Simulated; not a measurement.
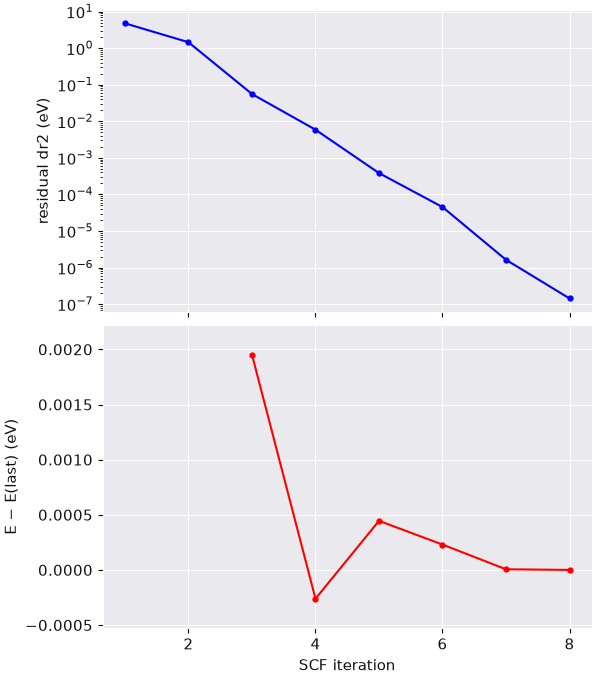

The plot shows the SCF iterations of a calculation: density residual dr2, Harris–Foulkes energy less its last value. The first two energies lie far off the scale and aren't drawn.

HgBr₂ (6 atoms in the cell), run with an electronic-structure code.

```
crystal:
  lattice:
    - [2.2467586951, -3.4630909944, 0.0]
    - [2.2467586951, 3.4630909944, 0.0]
    - [0.0, 0.0, 12.472147434]
  atoms:
    - { symbol: Hg, position: [0.8377690056, 0.1622309944, 0.4958613193] }
    - { symbol: Hg, position: [0.1622309944, 0.8377690056, 0.9958613193] }
    - { symbol: Br, position: [0.1096829839, 0.8903170161, 0.3634040807] }
    - { symbol: Br, position: [0.8903170161, 0.1096829839, 0.8634040807] }
    - { symbol: Br, position: [0.433758407, 0.566241593, 0.1287346] }
    - { symbol: Br, position: [0.566241593, 0.433758407, 0.6287346] }
kpoints:
  mp_grid: { grid: [8, 8, 4] }
hamiltonian:
  xc: pbe
  dispersion: d3bj
  pseudopotentials: { kind: paw_fr }
scf:
  occupations: { method: gaussian, width: 0.02 }
output:
  forces: true
  eigenvalues: true
  stress: true
magnetization:
  noncollinear: true
  spin_orbit: true
accuracy: high
```

Launched with:
```bash
dft run input.yaml --threads 4 --pin off --max-ram 10240MiB --backend cpu --events-out ev --progress --plain --runs-dir out
```

Question: Did the calculation converge?

Answer: It did not finish: the time limit cut it off after 8 iterations. The residual is still falling at the last step (down to 1.4 × 10⁻⁷). From the first spectrum the program read the system as an insulator and chose the Resta preconditioner.

Time and hardware: the run behind this (6 atoms in its input) was stopped at its time limit after 86 s of wall time on 4 threads of Arm Neoverse V1, with a peak memory of 2.2 GiB. The host was shared, so the time is rough. The program was a development build.
